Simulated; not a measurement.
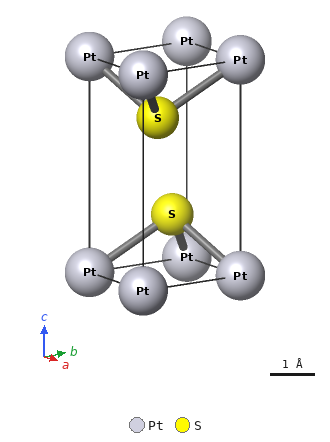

*The structure as given in the input (ball-and-stick view of the cell of the calculation, seen slightly off an axis).*

Near neighbours in the crystal (not all of them lie inside the picture): Pt has 6 S at 2.40 Å; S has 3 Pt at 2.40 Å.

**Run report: PtS2, geometry relaxation**

The run: geometry relaxation of PtS2 (P-3m1, 3 atoms in the cell). Method and program: DFT PBEsol, scalar-relativistic, plane waves, PAW, no spin polarisation.

The structure derives from an entry of the Crystallography Open Database.

### Output
```
Engine: dft, x86_64-unknown-linux-gnu
Pseudopotentials: kind: paw
Pseudopotential: Pt, paw, valence charge 18, recommended cutoff 420 eV (normal), Pt.paw
Pseudopotential: S, paw, valence charge 6, recommended cutoff 420 eV (normal), S.paw
Functional definition: PBEsol
  exchange = pbesol_x
  correlation = pbesol_c
Crystal: 3 atoms, lattice volume = 54.783 Å³
Basis set: ecut = 420 eV, 1043 PW (Γ), exchange–correlation on 48×48×72 points (8 copies of the dense FFT grid, shifted against one another)
Bands: 19, of which v1, the nominal top of the filled ones, is band 15 counted from 1 (14 counted from 0)
Symmetry: 12 space group operations
Space group: P-3m1 (ITA 164), of the structure as read, at distance tolerance 3.8e-5 Å
k-points: 131 of 1152
Non-local potential: Pt, projectors of the file, l = 0: 3, l = 1: 2, l = 2: 2, l = 3: 1
Non-local potential: S, projectors of the file, l = 0: 2, l = 1: 2, l = 2: 2
PAW form: soft (Blöchl's): semilocal exchange-correlation on the pseudo side does not see the compensation charge
PAW frozen core: Pt, regenerated for the run's functional, and the local potential with it (the file was generated under x = pbe(κ = 0.804, μ = 0.2195149727645171), c = pbe(β = 0.06672455060314922))
PAW frozen core: S, regenerated for the run's functional, and the local potential with it (the file was generated under x = pbe(κ = 0.804, μ = 0.2195149727645171), c = pbe(β = 0.06672455060314922))
PAW one-centre angular grid: Pt, 590 points (default); XC on 64 Gauss nodes
PAW one-centre angular grid: S, 110 points (default); XC on 64 Gauss nodes
Initial density: superposition of atomic densities (neutral atoms: chi_scale 0, normalization atom), corrected by the library's trained network
Initial wavefunctions: pseudopotential atomic-orbital guess
Functional: x = pbesol(κ = 0.804, μ = 0.12345679012345678), c = pbesol(β = 0.046)
SCF iter   1: F=—  HF=-14154.850882 eV  |F-HF|=—  |Δ(HF+E_count)|=         —  Δρ=3.96e-3  dr2=1.05e-2  ethr=1.77e-3  ⟨swp⟩=5.1  Hψ=12159  notcnv=0
preconditioner: auto → Resta (q_TF=auto, 2.468 Å⁻¹)  ε∞=7.1  [insulator: Δε(μ)=0.468 eV  Ē_g=9.493 eV  σ=0.050 eV  W_gap=1.00  n_scr=20 (ndim 8)  ℏωp=23.5 eV  f_vac=0.011  D(μ)=0.00/eV (n_scr^D=0)  ε∞_Penn≈7.1]
SCF iter   2: F=—  HF=-14154.849756 eV  |F-HF|=—  |Δ(HF+E_count)|=   1.13e-3  Δρ=2.14e-3  dr2=2.24e-3  ethr=3.51e-5  ⟨swp⟩=1.8  Hψ=4276  notcnv=0
SCF iter   3: F=—  HF=-14154.849481 eV  |F-HF|=—  |Δ(HF+E_count)|=   2.75e-4  Δρ=7.65e-4  dr2=4.57e-4  ethr=7.48e-6  ⟨swp⟩=2.2  Hψ=3849  notcnv=0
SCF iter   4: F=—  HF=-14154.849437 eV  |F-HF|=—  |Δ(HF+E_count)|=   4.43e-5  Δρ=2.15e-4  dr2=2.06e-5  ethr=1.52e-6  ⟨swp⟩=2.6  Hψ=3656  notcnv=0
SCF iter   5: F=—  HF=-14154.849480 eV  |F-HF|=—  |Δ(HF+E_count)|=   4.33e-5  Δρ=5.11e-5  dr2=1.58e-6  ethr=6.86e-8  ⟨swp⟩=2.0  Hψ=3633  notcnv=0
SCF iter   6: F=—  HF=-14154.849481 eV  |F-HF|=—  |Δ(HF+E_count)|=   5.34e-7  Δρ=1.55e-5  dr2=1.15e-7  ethr=5.27e-9  ⟨swp⟩=2.1  Hψ=3530  notcnv=0
SCF iter   7: F=-14154.849481 eV  HF=-14154.849481 eV  |F-HF|=5.14e-9  |Δ(HF+E_count)|=   1.87e-7  Δρ=3.05e-6  dr2=8.27e-9  ethr=3.33e-10  ⟨swp⟩=5.0  Hψ=10071  notcnv=0
SCF 1 converged in 7 iterations: F = -14154.849481 eV  dr2 = 8.27e-9
  greatest PAW one-centre occupation: 1.000 electrons in one spin orbital (limit 2), on the Pt atom at site 0 (counted from 0), in its partial waves of l = 0
relax step   1: F+E_penalty+E_count = -14154.84948091 eV  Δ(F+E_penalty+E_count) = +0.000e0 eV  max|allowed force component| = 5.672e-1 eV/Å  Δτ_max = 0.0000 Å  P = -2.830 GPa  Ω = 54.783 Å³  fix = [volume]  reactions: volume -2.830 GPa  (7 SCF iters, dr2 threshold 1.00e-7 eV, accepted)
Basis set: ecut = 420 eV, 1055 PW (Γ), exchange–correlation on 48×48×72 points (8 copies of the dense FFT grid, shifted against one another)
Initial density: handed on by an earlier stage of this run
Initial wavefunctions: those handed on with the density
iter 1 solved again at ethr=4.55e-5 eV; its pass at ethr=3.10e-3 eV (dr2=1.37e-2 eV) is discarded
SCF iter   1: F=—  HF=-14154.878460 eV  |F-HF|=—  |Δ(HF+E_count)|=         —  Δρ=5.94e-3  dr2=1.41e-2  ethr=4.55e-5  ⟨swp⟩=1.0  Hψ=14383  notcnv=0
preconditioner: auto → Resta (q_TF=auto, 2.468 Å⁻¹)  ε∞=7.0  [insulator: Δε(μ)=0.620 eV  Ē_g=9.631 eV  σ=0.050 eV  W_gap=1.00  n_scr=20 (ndim 8)  ℏωp=23.5 eV  f_vac=0.012  D(μ)=0.00/eV (n_scr^D=0)  ε∞_Penn≈7.0]
SCF iter   2: F=—  HF=-14154.875996 eV  |F-HF|=—  |Δ(HF+E_count)|=   2.46e-3  Δρ=3.15e-3  dr2=2.79e-3  ethr=4.55e-5  ⟨swp⟩=2.3  Hψ=3043  notcnv=0
SCF iter   3: F=—  HF=-14154.875441 eV  |F-HF|=—  |Δ(HF+E_count)|=   5.55e-4  Δρ=1.04e-3  dr2=6.42e-4  ethr=9.29e-6  ⟨swp⟩=2.5  Hψ=3708  notcnv=0
SCF iter   4: F=—  HF=-14154.875326 eV  |F-HF|=—  |Δ(HF+E_count)|=   1.15e-4  Δρ=2.45e-4  dr2=3.63e-5  ethr=2.14e-6  ⟨swp⟩=2.3  Hψ=3192  notcnv=0
SCF iter   5: F=—  HF=-14154.875316 eV  |F-HF|=—  |Δ(HF+E_count)|=   1.01e-5  Δρ=5.06e-5  dr2=2.05e-6  ethr=1.21e-7  ⟨swp⟩=2.0  Hψ=3914  notcnv=0
SCF iter   6: F=-14154.875317 eV  HF=-14154.875317 eV  |F-HF|=9.11e-8  |Δ(HF+E_count)|=   9.30e-7  Δρ=1.24e-5  dr2=8.25e-8  ethr=1.00e-9  ⟨swp⟩=6.9  Hψ=11770  notcnv=0
SCF 2 converged in 6 iterations: F = -14154.875317 eV  dr2 = 8.25e-8
relax step   2: F+E_penalty+E_count = -14154.87531662 eV  Δ(F+E_penalty+E_count) = -2.584e-2 eV  max|allowed force component| = 1.891e-1 eV/Å  Δτ_max = 0.0564 Å  P = +0.076 GPa  Ω = 54.783 Å³  fix = [volume]  reactions: volume +0.076 GPa  (6 SCF iters, dr2 threshold 3.00e-7 eV, accepted)
iter 1 solved again at ethr=2.72e-6 eV; its pass at ethr=3.10e-3 eV (dr2=8.15e-4 eV) is discarded
SCF iter   1: F=—  HF=-14154.879208 eV  |F-HF|=—  |Δ(HF+E_count)|=         —  Δρ=1.54e-3  dr2=8.93e-4  ethr=2.72e-6  ⟨swp⟩=2.0  Hψ=15438  notcnv=0
preconditioner: auto → Resta (q_TF=auto, 2.468 Å⁻¹)  ε∞=7.0  [insulator: Δε(μ)=0.550 eV  Ē_g=9.609 eV  σ=0.050 eV  W_gap=1.00  n_scr=20 (ndim 8)  ℏωp=23.5 eV  f_vac=0.010  D(μ)=0.00/eV (n_scr^D=0)  ε∞_Penn≈7.0]
SCF iter   2: F=—  HF=-14154.879064 eV  |F-HF|=—  |Δ(HF+E_count)|=   1.44e-4  Δρ=7.97e-4  dr2=2.26e-4  ethr=2.72e-6  ⟨swp⟩=1.1  Hψ=2526  notcnv=0
SCF iter   3: F=—  HF=-14154.879006 eV  |F-HF|=—  |Δ(HF+E_count)|=   5.79e-5  Δρ=8.98e-5  dr2=5.54e-6  ethr=7.52e-7  ⟨swp⟩=2.4  Hψ=3361  notcnv=0
SCF iter   4: F=—  HF=-14154.879005 eV  |F-HF|=—  |Δ(HF+E_count)|=   5.32e-7  Δρ=2.15e-5  dr2=3.93e-7  ethr=1.85e-8  ⟨swp⟩=2.5  Hψ=3801  notcnv=0
iter 5 did not close the SCF: its close was put off for the readings that it lacked (scf_convergence_deferred on its scf_iter line)
SCF iter   5: F=-14154.879006 eV  HF=-14154.879006 eV  |F-HF|=1.79e-8  |Δ(HF+E_count)|=   1.22e-7  Δρ=5.44e-6  dr2=2.13e-8  ethr=1.31e-9  ⟨swp⟩=2.2  Hψ=3633  notcnv=0
SCF iter   6: F=-14154.879006 eV  HF=-14154.879006 eV  |F-HF|=1.36e-9  |Δ(HF+E_count)|=   2.12e-8  Δρ=1.20e-6  dr2=9.51e-10  ethr=7.11e-11  ⟨swp⟩=1.8  Hψ=7107  notcnv=0
SCF 3 converged in 6 iterations: F = -14154.879006 eV  dr2 = 9.51e-10
relax step   3: F+E_penalty+E_count = -14154.87900564 eV  Δ(F+E_penalty+E_count) = -3.689e-3 eV  max|allowed force component| = 1.257e-3 eV/Å  Δτ_max = 0.0139 Å  P = -0.581 GPa  Ω = 54.783 Å³  energy of the carried Pulay correction = +3.014e-18 eV  fix = [volume]  reactions: volume -0.581 GPa  (6 SCF iters, dr2 threshold 3.00e-7 eV, accepted)
Initial wavefunctions: pseudopotential atomic-orbital guess (no wavefunctions were taken with the density)
iter 1 solved again at ethr=1.06e-7 eV; its pass at ethr=3.10e-3 eV (dr2=3.17e-5 eV) is discarded
SCF iter   1: F=—  HF=-14154.879021 eV  |F-HF|=—  |Δ(HF+E_count)|=         —  Δρ=3.96e-5  dr2=5.02e-8  ethr=1.06e-7  ⟨swp⟩=3.1  Hψ=19369  notcnv=0
preconditioner: auto → Resta (q_TF=auto, 2.468 Å⁻¹)  ε∞=7.0  [insulator: Δε(μ)=0.559 eV  Ē_g=9.606 eV  σ=0.050 eV  W_gap=1.00  n_scr=20 (ndim 8)  ℏωp=23.5 eV  f_vac=0.010  D(μ)=0.00/eV (n_scr^D=0)  ε∞_Penn≈7.0]
SCF iter   2: F=—  HF=-14154.879018 eV  |F-HF|=—  |Δ(HF+E_count)|=   2.87e-6  Δρ=1.98e-5  dr2=1.14e-8  ethr=1.67e-10  ⟨swp⟩=2.0  Hψ=4317  notcnv=0
iter 3 did not close the SCF: its close was put off for the readings that it lacked (scf_convergence_deferred on its scf_iter line)
SCF iter   3: F=-14154.879019 eV  HF=-14154.879019 eV  |F-HF|=3.27e-9  |Δ(HF+E_count)|=   9.34e-7  Δρ=1.38e-6  dr2=2.67e-10  ethr=3.81e-11  ⟨swp⟩=2.0  Hψ=4147  notcnv=0
iter 4 did not close the SCF: its close was put off for the readings that it lacked (scf_convergence_deferred on its scf_iter line)
SCF iter   4: F=-14154.879019 eV  HF=-14154.879019 eV  |F-HF|=3.09e-11  |Δ(HF+E_count)|=   3.27e-9  Δρ=2.18e-7  dr2=3.80e-11  ethr=1.00e-12  ⟨swp⟩=2.6  Hψ=3951  notcnv=0
iter 5 did not close the SCF: its close was put off for the readings that it lacked (scf_convergence_deferred on its scf_iter line)
SCF iter   5: F=-14154.879019 eV  HF=-14154.879019 eV  |F-HF|=1.82e-12  |Δ(HF+E_count)|=  3.64e-11  Δρ=8.94e-8  dr2=7.63e-12  ethr=1.00e-12  ⟨swp⟩=1.0  Hψ=2489  notcnv=0
iter 6 did not close the SCF: its close was put off for the readings that it lacked (scf_convergence_deferred on its scf_iter line)
SCF iter   6: F=-14154.879019 eV  HF=-14154.879019 eV  |F-HF|=0.00e0  |Δ(HF+E_count)|=  7.28e-12  Δρ=1.62e-8  dr2=1.28e-13  ethr=1.00e-12  ⟨swp⟩=1.0  Hψ=2489  notcnv=0
SCF iter   7: F=-14154.879019 eV  HF=-14154.879019 eV  |F-HF|=3.64e-12  |Δ(HF+E_count)|=  3.64e-12  Δρ=3.36e-9  dr2=5.08e-15  ethr=1.00e-12  ⟨swp⟩=1.0  Hψ=5502  notcnv=0
SCF 4 converged in 7 iterations: F = -14154.879019 eV  dr2 = 5.08e-15
relax step   4: F+E_penalty+E_count = -14154.87901895 eV  Δ(F+E_penalty+E_count) = -1.332e-5 eV  max|allowed force component| = 1.191e-3 eV/Å  Δτ_max = 0.0000 Å  P = -0.580 GPa  Ω = 54.783 Å³  fix = [volume]  reactions: volume -0.580 GPa  stress off target by 8.07e-2 GPa on what of the cell is left free  SCF on the basis re-selected at this cell (its energy is not comparable with the rows above)  (7 SCF iters)
```

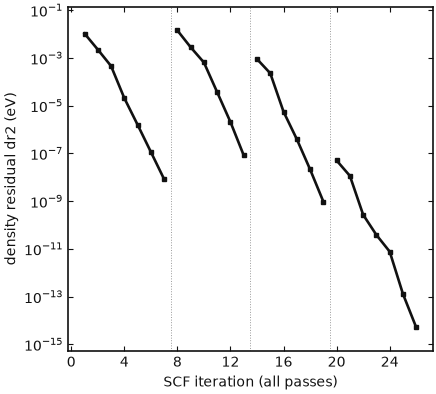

*Convergence of the self-consistent field: density residual dr2 against the SCF iteration. The dotted lines part the SCF passes of the relaxation: geometry steps, rejected trials and re-solves on a re-selected basis.*

The passes take 7, 6, 6 and 7 iterations.

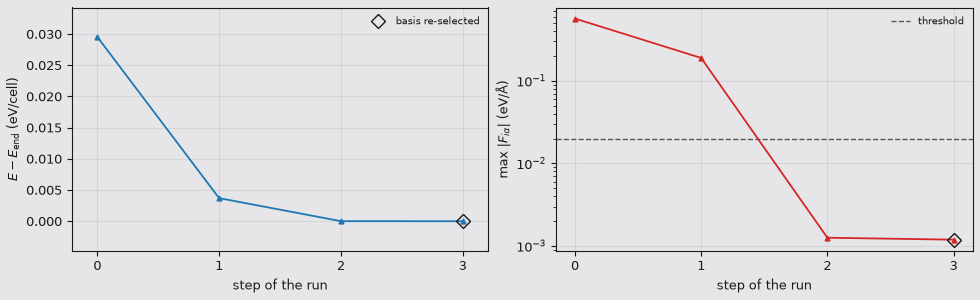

*Progress of the relaxation, step by step (the first geometry is step 0 here and step 1 in the log).*

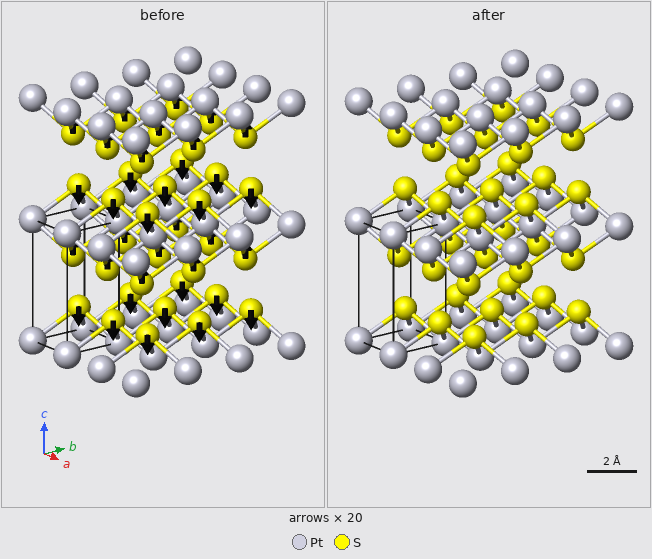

*Before (left) and after (right) the relaxation, at one scale (ball-and-stick view of the cell of the calculation, repeated 3 × 3 × 2, seen slightly off an axis). The black arrows give the displacements (without the part carried along by the change of the cell), magnified 20 times.*

The largest moves relative to the cell, 0.042 Å, are those of S2 and S3. Pt stays in place. The drawn cell changes at constant volume: a = b 3.543 → 3.569 Å (+0.7 %), c 5.039 → 4.966 Å (−1.4 %). Distances before and after: Pt1–S2 2.402 → 2.384 Å. The space group stays P-3m1 (No. 164). After 2 geometry steps the energy has fallen by 29.5 meV per cell of the calculation. Largest force component: 0.57 eV/Å at the start, 0.0012 eV/Å at the end. Pressure: −2.83 GPa at the start and −0.58 GPa at the end. A last SCF at the same geometry on a re-selected plane-wave basis shifts the energy by next to nothing (0.0 meV per cell of the calculation). (Atoms are counted from 1 in the order of the input.)

```
basis re-selected at this cell: Δ(F+E_penalty+E_count) = -1.332e-5 eV, ΔP = +0.001 GPa vs the last step (what re-selecting the basis moved, of the pressure what is left beyond the Pulay correction that the steps carried, after the strain that the cell walked since its last selection, with what the two solves' SCF thresholds leave and, on support functions, any second-order correction that the steps lacked; it is no measure of the basis error at this ecutwfc). This SCF's stress stands 8.07e-2 GPa from its target on what of the cell is left free (relax.cell.stress_tol is 2.00e-1 GPa) and its largest allowed force component is 1.19e-3 eV/Å (relax.f_tol is 2.00e-2 eV/Å): within both
SCF converged after 7 iterations
Free energy (F): -14154.879019 eV
Harris-Foulkes:  -14154.879019 eV  (|F-HF|=3.64e-12)
Internal energy: -14154.879019 eV  (E = F + TS)
E sigma→0 (E₀):  -14154.879019 eV
Fermi energy:    11.275565 eV
--- Per-component energies (eV) ---
  E_band       = -319.301291
  E_kinetic    = 850.147862
  E_local      = -3022.037525  (includes V_loc(G=0)·N_el)
  E_nonlocal   = 258.782591
  E_hartree    = 1185.682601
  E_xc         = -452.537850
  E_vxc        = -477.138366  (∫ρ·V_xc dr)
  E_paw        = -10484.021402  (= ΣΔE_a)
  E_vpaw       = -300.421237  (= ΣTr[D̂ρ^β])
  E_aug_tail   = 0.000184  (compensation charges beyond the density's cutoff)
  E_ewald      = -2491.306360
  E_core_change = 0.410880  (= ΣΔE_core)
  E_smearing   = -0.000000  (= −TS)
  E_closure    = 0.000000  (closes the sum)
  Σ components = -14154.879019   (vs F -14154.879019, Δ=0.00e0)
--- Forces (eV/Å), atoms counted from 1 ---
  atom   1  Pt    -0.00000000    -0.00000000     0.00000000
  atom   2  S     -0.00000000     0.00000000     0.00119128
  atom   3  S      0.00000000    -0.00000000    -0.00119128
  max |Σ_I F_I| component: 3.16e-30 eV/Å
--- Stress (GPa, compression-positive) ---
       -0.620793       0.000000      -0.000000
        0.000000      -0.620793       0.000000
       -0.000000       0.000000      -0.499806
  P = ⅓ Tr σ = -0.5805 GPa (-5.805 kbar)
--- Band table (eV; the first three rows and the last of 131) ---
  k-point 0: bands = ["-88.5702", "-42.7715", "-42.7715", "-42.6500", "-4.4192", "-1.3400", "3.9479", "4.2288", "4.2288", "7.0739", "7.0739", "8.9284", "9.7849", "9.7849", "11.0004", "12.9309", "12.9309", "15.2894", "16.1859"]
  k-point 1: bands = ["-88.5702", "-42.7715", "-42.7715", "-42.6500", "-4.3704", "-1.4739", "4.1446", "4.2334", "4.2334", "7.0692", "7.0692", "8.8861", "9.7400", "9.7400", "10.7807", "13.0213", "13.0213", "15.3770", "16.4739"]
  k-point 2: bands = ["-88.5702", "-42.7715", "-42.7715", "-42.6501", "-4.2378", "-1.7934", "4.2445", "4.2445", "4.6409", "7.0583", "7.0583", "8.7261", "9.6370", "9.6370", "10.3162", "13.2432", "13.2432", "15.6725", "17.0934"]
  k-point 130: bands = ["-88.5697", "-42.7861", "-42.7861", "-42.6471", "-2.2040", "-2.2040", "4.5056", "4.5056", "4.6800", "6.5969", "6.5969", "7.1106", "7.5014", "8.9393", "8.9393", "13.0578", "13.0578", "17.8705", "18.6480"]
--- Relaxed structure (3 steps of the walk, 3 accepted, 1 SCFs on fresh bases) ---
  F+E_penalty+E_count = -14154.87901895 eV   max|allowed force component| = 1.191e-3 eV/Å   (the final SCF, on the basis selected at the relaxed cell)
  cell:  # Å, volume = 54.7834 Å³
    - [3.569020772742815, 1.085202521504668e-10, -4.743403960906818e-19]
    - [-1.7845103864653886, 3.0908626557753855, 9.486807922313294e-19]
    - [-6.745616226954207e-19, 1.1683750033445818e-18, 4.966154186115997]
  atoms:
    - { symbol: Pt, position: [-3.313534640533593e-34, -1.0297304789398401e-35, -4.636507688359277e-69] }
    - { symbol: S, position: [0.3333333333333333, 0.6666666666666666, 0.2415551457306069] }
    - { symbol: S, position: [0.6666666666666665, 0.3333333333333333, 0.758444854269393] }
```

### Trajectory as extended XYZ (Å, eV, eV/Å), 4 frames, from step=1 to step=4
```
3
Lattice="3.5432 0.0000 0.0000 -1.7716 3.0685 0.0000 0.0000 0.0000 5.0388" Properties=species:S:1:pos:R:3:forces:R:3 step=1 energy=-14154.84948 pressure_GPa=-2.83
Pt    0.0000    0.0000    0.0000    0.0000   0.0000   0.0000
S     0.0000    2.0457    1.2597    0.0000   0.0000  -0.5672
S     1.7716    1.0228    3.7791    0.0000   0.0000   0.5672
3
Lattice="3.5795 0.0000 0.0000 -1.7898 3.0999 0.0000 0.0000 0.0000 4.9371" Properties=species:S:1:pos:R:3:forces:R:3 step=2 energy=-14154.87532 pressure_GPa=0.08
Pt    0.0000    0.0000    0.0000    0.0000   0.0000   0.0000
S     0.0000    2.0666    1.1790    0.0000   0.0000   0.1891
S     1.7898    1.0333    3.7581    0.0000   0.0000  -0.1891
3
Lattice="3.5690 0.0000 0.0000 -1.7845 3.0909 0.0000 0.0000 0.0000 4.9662" Properties=species:S:1:pos:R:3:forces:R:3 step=3 energy=-14154.87901 pressure_GPa=-0.58
Pt    0.0000    0.0000    0.0000    0.0000   0.0000   0.0000
S     0.0000    2.0606    1.1996    0.0000   0.0000   0.0013
S     1.7845    1.0303    3.7666    0.0000   0.0000  -0.0013
3
Lattice="3.5690 0.0000 0.0000 -1.7845 3.0909 0.0000 0.0000 0.0000 4.9662" Properties=species:S:1:pos:R:3:forces:R:3 step=4 energy=-14154.87902 pressure_GPa=-0.58
Pt    0.0000    0.0000    0.0000    0.0000   0.0000   0.0000
S     0.0000    2.0606    1.1996    0.0000   0.0000   0.0012
S     1.7845    1.0303    3.7666    0.0000   0.0000  -0.0012
```

The run was set up as follows.

### Input
```yaml
crystal:
  lattice:
    - [3.5431995404, 1.0e-10, 0.0]
    - [-1.7715997703, 3.0685008127, 0.0]
    - [0.0, 0.0, 5.0388000919]
  atoms:
    - { symbol: Pt, position: [0.0, 0.0, 0.0] }
    - { symbol: S, position: [0.3333333333, 0.6666666667, 0.25] }
    - { symbol: S, position: [0.6666666667, 0.3333333333, 0.75] }
basis:
  ecutwfc: 420
  ecutrho_ratio: 4
kpoints:
  mp_grid: { grid: [12, 12, 8] }
hamiltonian:
  xc: pbesol
scf:
  occupations: { method: gaussian, width: 0.05 }
output:
  forces: true
  stress: true
  eigenvalues: true
relax:
  f_tol: 0.02
  max_steps: 40
  cell: { stress_tol: 0.2, fix: [volume] }
```

Run as:
```bash
dft run input.yaml --threads 4 --pin off --max-ram 9216MiB --backend cpu --events-out ev --progress --plain --runs-dir out
```

### Summary

- outcome: converged
- space group (tolerance 0.01 Å): P-3m1 (164)
- electrons treated: 30
- free energy: −14154.8790 eV
- Fermi energy: 11.276 eV
- gap on the k-point mesh: 0.56 eV
- pressure: −0.58 GPa
- final volume: 54.78 Å³
- largest force (length of the vector) at the end: 0.001 eV/Å
- final cell: a = 3.569 Å, b = 3.569 Å, c = 4.966 Å, α = 90.00°, β = 90.00°, γ = 120.00°
- hardware: 4 threads of AMD EPYC (Zen 5), 32 GiB of memory available, shared host
- wall time: 3 s (CPU time 11 s)
- peak memory: 0.49 GiB

Spin–orbit coupling is left out, which matters for Pt.
